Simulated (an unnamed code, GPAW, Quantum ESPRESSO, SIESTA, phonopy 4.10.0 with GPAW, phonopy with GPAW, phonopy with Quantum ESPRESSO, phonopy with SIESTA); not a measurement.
## Sn: heat capacity C_V against temperature, fitted and tested on a withheld row

The database entry behind the starting cell differs from later determinations by our own check (about 0.3 % short, nanocrystals), so it need not match the best structure at ambient conditions.

System: Sn, 2 Sn in the cell, space group Fd-3m. Cell as run: a = 4.568, b = 4.568, c = 4.568 Å, angles 60.0, 60.0, 60.0°, 2 atoms.

Method: DFT LDA, scalar-relativistic, plane waves, GPAW PAW setups (phonopy 4.10.0 with GPAW 26.7.0). Settings shared by all rows: cutoff 600 eV, smearing width 0.1 eV, 5×5×5 k-mesh, own relaxed cell on, 2×2×2 supercell, displacement 0.02 Å, n displaced cells 1. GPAW LDA 600 (own cell) and SIESTA LDA DZP (own cell) stand 1.2 % apart by the same measure, nearer to each other than either is to the first. These are harmonic frequencies at zero temperature: anharmonic shifts and linewidths and thermal expansion are left out.

Harmonic thermodynamic functions per atom, summed by phonopy over a mesh off the zone centre; melting is ignored.

Computed values, one withheld:

```
temperature (K)  heat capacity C_V (J/mol-atom/K)
              0                              0.00
             50                             11.22
            100                             18.80
            200                             23.07
            300                                 ?
            400                             24.45
            500                             24.62
            600                             24.72
            700                             24.78
            800                             24.82
            900                             24.84
           1000                             24.86
```

Choose a law, fit it, and give the withheld heat capacity C_V (temperature = 300 K).

**Law.** At high temperature the harmonic heat capacity approaches 3R as C_V = 3R (1 − Θ²/20T² + b/T⁴), a parabola in 1/T², with Θ the second-moment Debye temperature. Only rows above 0.85 × 3R are used. In symbols, C_V = c0 + c1 w + c2 w², w = 10⁴/T², with heat capacity C_V in J/mol-atom/K.

**Fit.** Least squares on 8 rows gives c0 = 24.9409, c1 = -8.0131 and c2 = 2.1182.

```csv
temperature (K),w,computed,fit,computed − fit
200,0.25,23.07,23.070,0.000
400,0.0625,24.45,24.448,0.002
500,0.04,24.62,24.624,-0.004
600,0.027778,24.72,24.720,0.000
700,0.020408,24.78,24.778,0.002
800,0.015625,24.82,24.816,0.004
900,0.012346,24.84,24.842,-0.002
1000,0.01,24.86,24.861,-0.001
```

The intercept, 24.94, stands against 3R = 24.94 J/(mol K). From the linear term, Θ = √(−20 × 10⁴ c1 / c0) = 253 K.

**Prediction.** At temperature = 300 K, w = 0.11111, so the law predicts 24.077 J/mol-atom/K. The computed value is 24.08 J/mol-atom/K, within one unit of its last digit of the prediction. The row lies between fitted rows, so this is an interpolation. The miss is of the size of the rounding of the printed values.

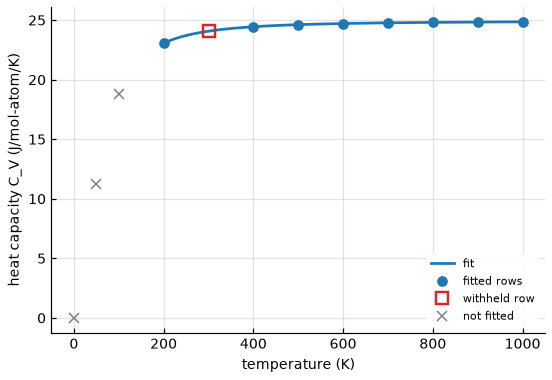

The rows, the fitted law and the withheld row.

The run (GPAW, forces on displaced supercells, LDA, Sn, 2 atoms in the unit cell, k-mesh 5×5×5, supercell 2×2×2) took 17 min on 4 MPI ranks of Intel Xeon at 2.70GHz, shared host.

[Host names and launcher messages were left out of these logs when they were recorded.]

[Logs are printed without paths, hosts, clocks, repeated set-up lines and the standing remarks that a program may print on its own settings, such as how far it seeks lower states.]

[Hosts, paths, dates, database ids (printed as entryN), source tags and the programs' standing remarks are cut or masked in the printed files.]

[This study's Quantum ESPRESSO runs used version 7.5.]
